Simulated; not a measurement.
# Monolayer H-MoTe2, strain -2 %: surface electronic structure, part 2 of 2

Aim: the bands that angle-resolved photoemission would see on monolayer H-MoTe2, strain -2 %, and the vacuum level. Spin–orbit coupling is left out of the bands unless a step names it.

DFT, PBEsol, plane-wave PAW, scalar-relativistic; PAW set soft_1.

So far, gap on the k-mesh (eV): step 2 (the crystal that the slab is cut from) 0.737.

## (4) Bands by layer

The main run: bands along the zone's path, the projected DOS and the planar potential.

File input.yaml:

```yaml
crystal:
  lattice:
    - [3.4478360002, 0.0, 0.0]
    - [-1.7239180001, 2.9859135643, 0.0]
    - [0.0, 0.0, 18.6051888]
  atoms:
    - { symbol: Te, position: [0.6666666667, 0.3333333333, 0.5975504644] }
    - { symbol: Mo, position: [0.3333333333, 0.6666666667, 0.5] }
    - { symbol: Te, position: [0.6666666667, 0.3333333333, 0.4024495356] }
kpoints:
  mp_grid: { grid: [12, 12, 1] }
scf:
  occupations: { method: fermi_dirac, width: 0.02 }
  n_extra_bands: 8
hamiltonian:
  xc: pbesol
  pseudopotentials: { kind: paw, paw: { folder: soft_1 }, xc_functional: pbe }
output:
  forces: true
  write_potential: true
  volumetric_format: []
  dos:
    projected: true
    de: 0.05
    e_range: [-30, 12]
    method: { smearing: { sigma: 0.12, scheme: gaussian } }
  eigenstates:
    kpoints:
      - [0.33333333, 0.33333333, 0.0]
      - [0.31666667, 0.31666667, 0.0]
      - [0.3, 0.3, 0.0]
      - [0.28333333, 0.28333333, 0.0]
      - [0.26666667, 0.26666667, 0.0]
      - [0.25, 0.25, 0.0]
      # [... 40 more points ...]
      - [0.36666667, 0.26666667, 0.0]
      - [0.35, 0.3, 0.0]
    e_range: [-8.0, 6.0]
    unfold:
      supercell_matrix: [[1, 0, 0], [0, 1, 0], [0, 0, 1]]
      layers:
        axis: 3
        edges: [0.187456, 0.426837, 0.467751, 0.532249, 0.573163, 0.812544]
```

Launch:

```
dft run input.yaml --threads 4 --pin off --max-ram 11264MiB --backend cpu --events-out ev --progress --plain --runs-dir out
```

Numbers of over 12 decimals in the logs are rounded to 6 here.

Log:

```text
[...]
Crystal: 3 atoms, lattice volume = 191.539 Å³
Basis set: ecut = 420 eV, 3735 PW (Γ), exchange–correlation on 48×48×250 points (8 copies of the dense FFT grid, shifted against one another)
Bands: 31, of which v1, the nominal top of the filled ones, is band 23 counted from 1 (22 counted from 0)
Symmetry: 12 space group operations
[...]
k-points: 19 of 144 (time reversal used)
[...]
SCF iter   1: F=—  HF=-18702.206869 eV  |F-HF|=—  |Δ(HF+E_count)|=         —  Δρ=3.06e-2  dr2=2.43e0  ethr=3.10e-3  ⟨swp⟩=11.5  Hψ=3517  notcnv=0
[...]
SCF iter   9: F=-18701.473426 eV  HF=-18701.473426 eV  |F-HF|=1.06e-8  |Δ(HF+E_count)|=   3.12e-8  Δρ=2.78e-6  dr2=2.20e-8  ethr=2.17e-10  ⟨swp⟩=21.8  Hψ=5269  notcnv=0
SCF 1 converged in 9 iterations: F = -18701.473426 eV  dr2 = 2.20e-8
[...]
SCF converged after 9 iterations
Free energy (F): -18701.473426 eV
[...]
Internal energy: -18701.473426 eV  (E = F + TS)
E sigma→0 (E₀):  -18701.473426 eV
Fermi energy:    2.397904 eV
[...]
--- Forces (eV/Å), atoms counted from 1 ---
  atom   1  Te     0.00000000    -0.00000000     0.07764806
  atom   2  Mo     0.00000000     0.00000000     0.00000000
  atom   3  Te     0.00000000    -0.00000000    -0.07764806
  max |Σ_I F_I| component: 9.25e-18 eV/Å
--- Band table (eV; the first three rows and the last of 19) ---
  k-point 0: bands = [... 19 lower, 0.2071, 1.0196, 1.0196, 1.0897, 5.2055, 5.2055, 5.5007, 5.5007, ... 4 higher]
  k-point 1: bands = [... 19 lower, 0.2960, 0.8831, 1.0633, 1.0979, 4.7538, 4.8522, 5.2641, 5.2816, ... 4 higher]
  k-point 2: bands = [... 19 lower, 0.5476, 0.5479, 0.9499, 1.0614, 3.8549, 4.1555, 4.7289, 5.4409, ... 4 higher]
  k-point 18: bands = [... 19 lower, -1.3830, -1.1563, -0.0608, 1.7838, 3.0964, 3.5649, 4.5522, 6.1903, ... 4 higher]
```

Elapsed: 21 s, on 4 threads of Intel Xeon at 2.50GHz (Skylake/Cascade Lake), shared host; peak memory 0.59 GiB; 58 s of CPU time.

Numbers from this step:

```yaml
free_energy: -18701.4734 eV
fermi_energy: 2.398 eV
gap_on_the_k_mesh: 1.271 eV
share_of_occupied_states_in_no_projected_shell: 0.0116 of the occupied states in the window
ionisation_potential_upper_face: 4.888 eV
upper_vacuum_level_less_the_lowest_empty_level_kohn_sham_affinity: 3.683 eV
ionisation_potential_lower_face: 4.888 eV
gap_on_the_path: 1.205 eV
```

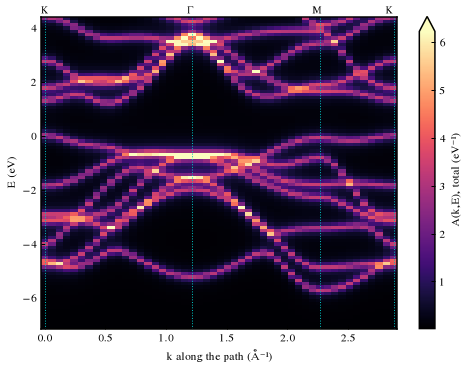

A(k,E), total over k along the path and E. Zero: valence-band maximum.

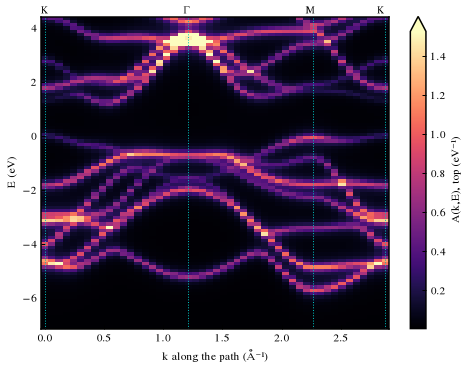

A(k,E), top over k along the path and E. Zero: valence-band maximum.

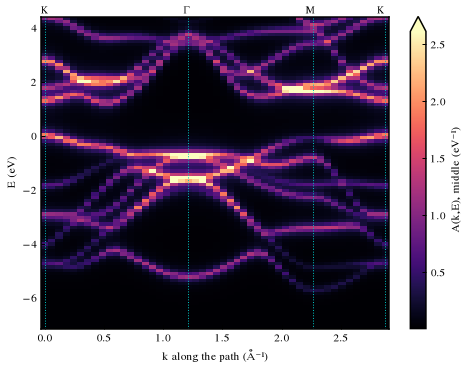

A(k,E), middle over k along the path and E. Zero: valence-band maximum.

Peaks of A(k,E) at the labelled points: for each region the eleven nearest the zero at most, each over 6 % of that point's highest, and the highest may be left out; weight and spread sum the levels within three half widths or 0.3 eV, so near peaks share levels. Peaks of the spectral function, the first 40 of 80 rows:

| point | weight on | E (eV) | A (1/eV) | weight near the peak | rms spread of levels (eV) |
| --- | --- | --- | --- | --- | --- |
| K | total | -4.77 | 4.129 | 2 | 0.085 |
| K | total | -4.63 | 4.161 | 2 | 0.085 |
| K | total | -4.03 | 3.404 | 1 | 0 |
| K | total | -3.17 | 3.801 | 2 | 0.113 |
| K | total | -2.95 | 3.797 | 2 | 0.113 |
| K | total | -1.85 | 3.26 | 1 | 0 |
| K | total | -0.01 | 3.229 | 1 | 0 |
| K | total | 1.31 | 3.372 | 1 | 0 |
| K | total | 1.77 | 3.37 | 1 | 0 |
| K | total | 2.77 | 3.252 | 1 | 0 |
| K | top | -4.77 | 1.085 | 0.557 | 0.085 |
| K | top | -4.63 | 1.223 | 0.557 | 0.085 |
| K | top | -4.03 | 0.977 | 0.287 | 0 |
| K | top | -3.17 | 1.384 | 0.621 | 0.11 |
| K | top | -2.95 | 0.97 | 0.621 | 0.11 |
| K | top | -1.85 | 0.814 | 0.25 | 0 |
| K | top | -0.01 | 0.291 | 0.089 | 0 |
| K | top | 1.31 | 0.153 | 0.036 | 0 |
| K | top | 1.77 | 0.728 | 0.225 | 0 |
| K | top | 2.77 | 0.342 | 0.103 | 0 |
| K | middle | -4.77 | 0.567 | 0.221 | 0.077 |
| K | middle | -4.03 | 0.523 | 0.155 | 0 |
| K | middle | -2.95 | 1.225 | 0.405 | 0.059 |
| K | middle | -1.85 | 0.763 | 0.232 | 0 |
| K | middle | -0.01 | 2.257 | 0.704 | 0 |
| K | middle | 1.31 | 2.054 | 0.621 | 0 |
| K | middle | 1.77 | 1.282 | 0.367 | 0 |
| K | middle | 2.77 | 2.044 | 0.634 | 0 |
| Γ | total | -5.23 | 3.193 | 1 | 0 |
| Γ | total | -2.01 | 3.574 | 1 | 0 |
| Γ | total | -1.59 | 6.629 | 2 | 0 |
| Γ | total | -0.75 | 8.792 | 3 | 0.033 |
| Γ | total | 3.43 | 7.068 | 4 | 0.148 |
| Γ | total | 3.71 | 7.203 | 4 | 0.148 |
| Γ | total | 4.23 | 3.723 | 1 | 0 |
| Γ | top | -5.23 | 0.688 | 0.216 | 0 |
| Γ | top | -2.01 | 1.035 | 0.317 | 0 |
| Γ | top | -1.59 | 0.458 | 0.122 | 0 |
| Γ | top | -0.73 | 0.966 | 0.336 | 0.035 |
| Γ | top | 3.43 | 2.236 | 1.297 | 0.148 |

The DOS has structure finer than the step of the table below, so its rows give means over 2 eV, whole bins alone (the curve runs from -14.7 to 6.29 eV). Peaks (eV: height): total -3.4: 5.21, -1.2: 4.90, 2.0: 5.53, 2.4: 5.02; Te 5p -3.4: 3.04, -2.8: 2.38, -1.2: 2.54, 3.7: 2.70; Mo 4d -0.7: 2.18, 1.5: 2.70, 2.0: 3.53, 2.4: 2.28; Te 5s -11.7: 1.37, -11.1: 1.79, -10.7: 2.86, -10.4: 2.73; Mo 5s -3.4: 0.223, 4.4: 0.508, 5.0: 0.486, 5.6: 0.268.

* holds the states left over by the projection beside any projected weight of its own. The DOS by E, zero at the valence-band maximum; means over each step; values in states/eV/cell:

```
E (eV)  total   Te 5p   Mo 4d    Te 5s   Mo 5s   Mo 5p*    Te 4d
   -12  0.964  0.0572  0.0372    0.735   0.128  0.00730   1.1e-4
   -10   1.03  0.0318   0.115    0.860  0.0175  0.00669   1.5e-4
    -8      0       0       0        0       0        0        0
    -6  0.363   0.252  0.0625   0.0116  0.0321  0.00510   1.7e-4
    -4   2.33    1.50   0.611    0.102  0.0781   0.0398  0.00131
    -2   2.92    1.56    1.20   0.0748  0.0216   0.0529  0.00177
     0   1.39   0.579   0.760  0.00979  0.0110   0.0305   6.3e-4
     2   2.71   0.929    1.57   0.0641  0.0342    0.114  0.00127
     4   1.82   0.740   0.482   0.0493   0.137    0.414   6.5e-4
```

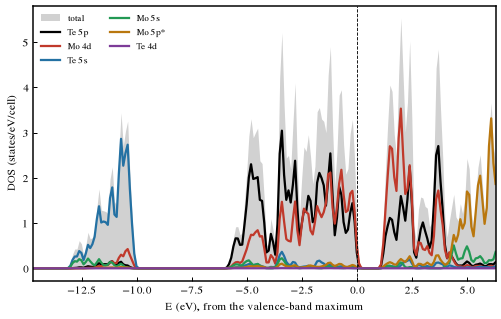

DOS against E.

This run's widths, added to any smearing of the DOS itself: Gaussian 0.2 eV, Lorentzian 0.1 eV. Intensity against binding energy, zero at the valence-band maximum; values in % of the maximum within 13 eV:

```csv
binding energy (eV),21.2 eV,100 eV,900 eV,1486.7 eV,5414.7 eV
0,34.0,29.5,32.3,31.1,16.5
2,58.3,62.1,60.5,62.1,41.0
4,18.8,24.7,21.5,23.7,18.6
6,1.47,2.28,1.84,2.11,1.82
8,0.239,0.525,0.391,0.453,0.455
10,2.25,11.9,7.45,9.24,11.6
12,-,27.6,15.2,20.3,28.5
14,-,0.391,0.239,0.302,0.382
```

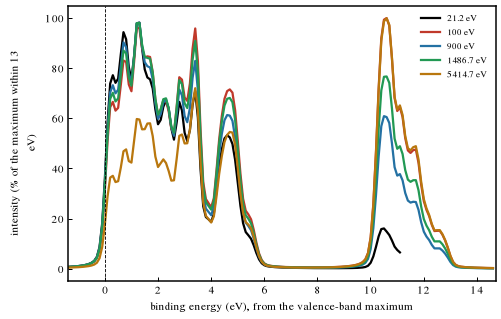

Intensity against binding energy.

Maxima picked by a test of local sharpness, so broad peaks and shoulders can be missing; peaks within 0.45 eV of a curve's cut are left out. Valence peaks, by row, the first 40 of 52 rows:

```csv
photon energy (eV),binding energy (eV),height (% of the maximum within 13 eV),main shell,its share (%)
21.2,10.49,16.3,Mo 4d,91.46
21.2,4.586,53.27,Mo 4d,64.25
21.2,3.386,71.26,Mo 4d,67.88
21.2,2.836,67.38,Mo 4d,72.81
21.2,2.286,66.98,Mo 4d,79.16
21.2,1.286,100,Mo 4d,80.63
21.2,0.7359,95.38,Mo 4d,84.77
21.2,0.2859,77.68,Mo 4d,85.36
100,12.59,15.36,Te 5s,82.52
100,11.69,48.04,Te 5s,88.89
100,11.14,64.5,Te 5s,87.82
100,10.59,100,Te 5s,89.06
100,4.736,71.59,Te 5p,66.85
100,3.386,96.08,Te 5p,57.06
100,2.836,77.99,Te 5p,56.42
100,2.236,67.7,Te 5p,51.07
100,1.686,85.03,Te 5p,54.42
100,1.236,98,Te 5p,47.96
100,0.7359,84.51,Mo 4d,55.6
100,0.2859,67.22,Mo 4d,57.33
900,11.69,26.93,Te 5s,84.71
900,11.09,37.76,Te 5s,80.02
900,10.54,60.98,Te 5s,77.82
900,4.636,61.39,Te 5p,50.36
900,3.386,83.22,Mo 4d,48.19
900,2.836,72.67,Mo 4d,55.97
900,2.286,67.8,Mo 4d,64.83
900,1.236,100,Mo 4d,66.63
900,0.7359,91.51,Mo 4d,73.25
900,0.2859,73.76,Mo 4d,74.53
1487,11.69,35.74,Te 5s,87.21
1487,11.14,48.88,Te 5s,84.58
1487,10.54,76.85,Te 5s,84.36
1487,4.686,68.15,Te 5p,61.83
1487,3.386,91.17,Te 5p,53.56
1487,2.836,76.65,Te 5p,51.13
1487,2.286,68.41,Mo 4d,53.34
1487,1.236,100,Mo 4d,55.32
1487,0.7359,88.4,Mo 4d,62.95
1487,0.2859,70.83,Mo 4d,64.44
```

From the valence-band maximum. Planar mean, electrostatic potential against z:

| z (Å) | planar mean, electrostatic potential (eV) |
| --- | --- |
| 0 | 4.89 |
| 1 | 4.89 |
| 2 | 4.89 |
| 3 | 4.89 |
| 4 | 4.88 |
| 5 | 4.82 |
| 6 | 3.80 |
| 7 | -7.16 |
| 8 | -7.80 |
| 9 | -12.2 |
| 10 | -6.20 |
| 11 | -6.95 |
| 12 | -1.32 |
| 13 | 4.53 |
| 14 | 4.87 |
| 15 | 4.89 |
| 16 | 4.89 |
| 17 | 4.89 |
| 18 | 4.89 |

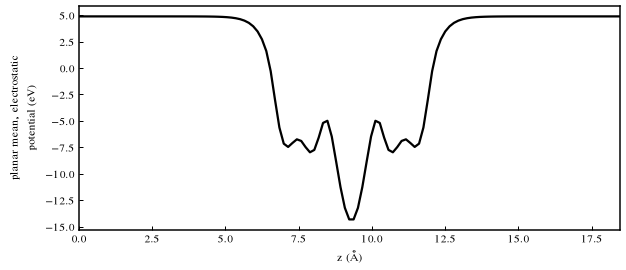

Planar mean, electrostatic potential against z.

Shapes are the site's partial DOS without matrix elements, which overweights lines from ligand s bands. Table of intensity, Mo L-beta2 by emission energy less the core level's binding energy, zero at the valence-band maximum; read off at these points:

| emission energy less the core level's binding energy (eV) | intensity, Mo L-beta2 (% of the unpolarised maximum) |
| --- | --- |
| -14.0 | 2.01 |
| -13.0 | 3.14 |
| -12.0 | 5.97 |
| -11.0 | 11.0 |
| -10.0 | 10.0 |
| -9.0 | 6.40 |
| -8.0 | 6.64 |
| -7.0 | 9.57 |
| -6.0 | 18.1 |
| -5.0 | 37.6 |
| -4.0 | 53.9 |
| -3.0 | 74.7 |
| -2.0 | 92.2 |
| -1.2 | 99.9 |
| -1.0 | 98.7 |
| 0.0 | 64.0 |
| 1.0 | 25.8 |

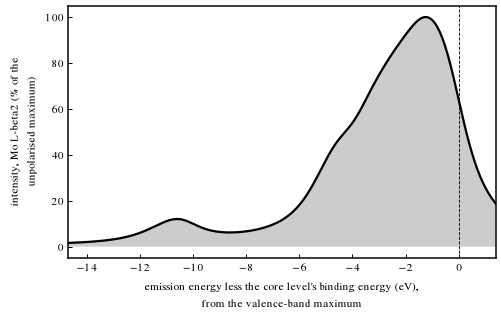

Intensity, Mo L-beta2 against emission energy less the core level's binding energy.

The broadened DOS, unweighted empty DOS has structure finer than the step of the table below, so its rows give means over 0.5 eV, whole bins alone (the curve runs from -0.961 to 5.64 eV). Peaks (eV: height): 2.04: 4.00, 3.64: 3.03.

Table of broadened DOS, unweighted empty DOS by E, zero at the valence-band maximum; means over each step:

```
E (eV)  broadened DOS, unweighted empty DOS (states/eV/cell)
   0.0                                                4.7e-6
   0.5                                                0.0107
   1.0                                                 0.654
   1.5                                                  2.92
   2.0                                                  3.87
   2.5                                                  2.65
   3.0                                                  1.45
   3.5                                                  2.48
   4.0                                                  2.01
   4.5                                                  1.32
   5.0                                                  1.64
```

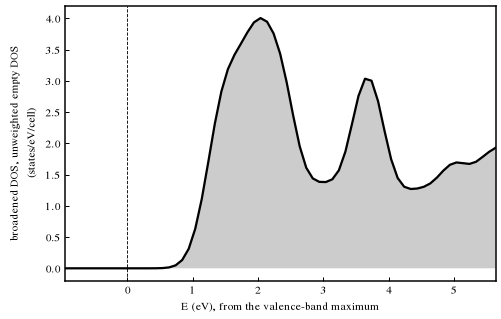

Broadened DOS, unweighted empty DOS, plotted against E.

Recipe: projected DOS times atomic cross section and asymmetry factor (unpolarised light, 45° from the beam), occupied states only, Fermi edge at 300 K, a Lorentzian width of 0.1 eV growing by 0 eV per eV of binding energy, and a resolution of 0.2 eV. Each atom is damped by exp[−depth/(λ cos θ)], θ = 0° from the normal, λ from the universal curve. Curves are cut 10 eV under the photon energy, above any shell that the free atom's threshold puts out of reach, or at the lower edge of the window: 11.2 eV at 21.2 eV, 14.7 eV at 100 eV, 14.7 eV at 900 eV, 14.7 eV at 1486.7 eV and 14.7 eV at 5414.7 eV. A star in tables and legends marks shells that hold the states left over by the projection (1.2 % of the filled ones), a stand-in for orbitals that the files don't project on. Matrix elements of the solid and inelastic losses aren't modelled, nor non-dipole terms, which matter above 3 keV.

How the area divides among the shells (%):

| shell | 21.2 eV | 100 eV | 900 eV | 1486.7 eV | 5414.7 eV |
| --- | --- | --- | --- | --- | --- |
| Te 5s | 0.2 | 28.1 | 17.6 | 22.1 | 38.8 |
| Te 5p | 24.0 | 39.6 | 30.8 | 38.0 | 48.4 |
| Mo 4d | 75.7 | 30.0 | 50.3 | 38.4 | 11.0 |

Cross sections used, in Mb an electron:

```csv
shell,21.2 eV,100 eV,900 eV,1486.7 eV,5414.7 eV
Te 5s,0.034,0.042,0.0020,8.4e-4,7.4e-5
Te 5p,1.4,0.020,0.0015,6.2e-4,3.9e-5
Mo 4d,5.0,0.021,0.0033,8.4e-4,1.1e-5
```

Regions along c: top from 10.7 to 15.1 Å, middle from 8.7 to 9.9 Å.

States with weight above 0.08 nearest the zero at K of the zone, within the window kept, -5.7 to 4.4 eV (levels that the program groups as degenerate share a row):

| E (eV) | weight, total | weight, top | weight, middle |
| --- | --- | --- | --- |
| -4.78 | 1.00 | 0.25 | 0.16 |
| -4.61 | 1.00 | 0.31 | 0.06 |
| -4.03 | 1.00 | 0.29 | 0.15 |
| -3.17 | 1.00 | 0.39 | 0.03 |
| -2.94 | 1.00 | 0.23 | 0.38 |
| -1.84 | 1.00 | 0.25 | 0.23 |
| 0.00 | 1.00 | 0.09 | 0.70 |
| 1.31 | 1.00 | 0.04 | 0.62 |
| 1.78 | 1.00 | 0.23 | 0.37 |
| 2.77 | 1.00 | 0.10 | 0.63 |

States with weight above 0.08 nearest the zero at Γ of the zone, within the window kept, -5.7 to 4.4 eV (levels that the program groups as degenerate share a row):

| E (eV) | weight, total | weight, top | weight, middle |
| --- | --- | --- | --- |
| -5.22 | 1.00 | 0.22 | 0.38 |
| -2.00 | 1.00 | 0.32 | 0.07 |
| -1.58 | 2.00 | 0.12 | 1.33 |
| -0.76 | 2.00 | 0.18 | 0.85 |
| -0.69 | 1.00 | 0.16 | 0.34 |
| 3.42 | 2.00 | 0.63 | 0.28 |
| 3.72 | 2.00 | 0.67 | 0.41 |
| 4.22 | 1.00 | 0.30 | 0.03 |

States with weight above 0.08 nearest the zero at M of the zone, within the window kept, -5.7 to 4.4 eV (levels that the program groups as degenerate share a row):

```
E (eV)  weight, total  weight, top  weight, middle
 -3.43           1.00         0.19            0.43
 -2.29           1.00         0.16            0.29
 -1.80           1.00         0.28            0.19
 -0.82           1.00         0.14            0.43
 -0.09           1.00         0.30            0.14
  1.64           1.00         0.04            0.80
  1.89           1.00         0.10            0.56
  3.41           1.00         0.20            0.28
  3.89           1.00         0.28            0.30
  4.09           1.00         0.21            0.38
```

The largest force component on a free atom is 0.078 eV/Å. The relaxation held a dispersion term that this run leaves out, so the two needn't agree; the term doesn't enter the levels.

## (5) Summary of results

| Quantity | Value |
| --- | --- |
| ionisation potential | 4.89 eV |
| electron affinity (Kohn–Sham) | 3.68 eV |

In words: The valence top of monolayer H-MoTe2, strain -2 % lies 4.89 eV below the vacuum and the lowest empty level 3.68 eV. The gap on the path is indirect, from K to a point between K and Γ. The scalar-relativistic gap is 0.47 eV wider than in the crystal as given, the usual direction, since the bands that disperse along the stacking narrow in few sheets; relaxation of the sheet may add to it. At 21.2 eV the valence spectrum has its highest listed peaks within 10.8 eV at 0.3 eV (Mo 4d), 0.7 eV (Mo 4d), 1.3 eV (Mo 4d), 2.8 eV (Mo 4d) and 3.4 eV (Mo 4d). At 1486.7 eV the valence spectrum has its highest listed peaks within 13 eV at 0.7 eV (Mo 4d), 1.2 eV (Mo 4d), 2.8 eV (Te 5p), 3.4 eV (Te 5p) and 10.5 eV (Te 5s). The shell named is the one with most of the intensity, cross sections included, not always the one with most states there. In the main run, from 1486.7 eV towards hard X-rays the Te 5s share grows by 17 points, as its cross section falls more slowly with photon energy than those of the shells it gains on. The strain counts from the parent's lattice, not from this functional's own. Where the k-mesh misses a band edge that the path finds, ionisation potential and affinity are moved to the path's edges (step: bands). Spin–orbit coupling is left out, which matters for the heavy atoms here. The affinity uses the Kohn–Sham gap, which is too small, so the true affinity is lower and the true ionisation potential usually higher.

[Logs are printed without paths, hosts, clocks, repeated set-up lines and the standing remarks that a program may print on its own settings, such as how far it seeks lower states.]

[Hosts, paths, dates, database ids (printed as entryN), source tags and the programs' standing remarks are cut or masked in the printed files.]

[Maps of the electrostatic potential energy from the program leave out the sawtooth potential of an applied field or a dipole correction, so their vacuum need not be flat; work functions include it.]
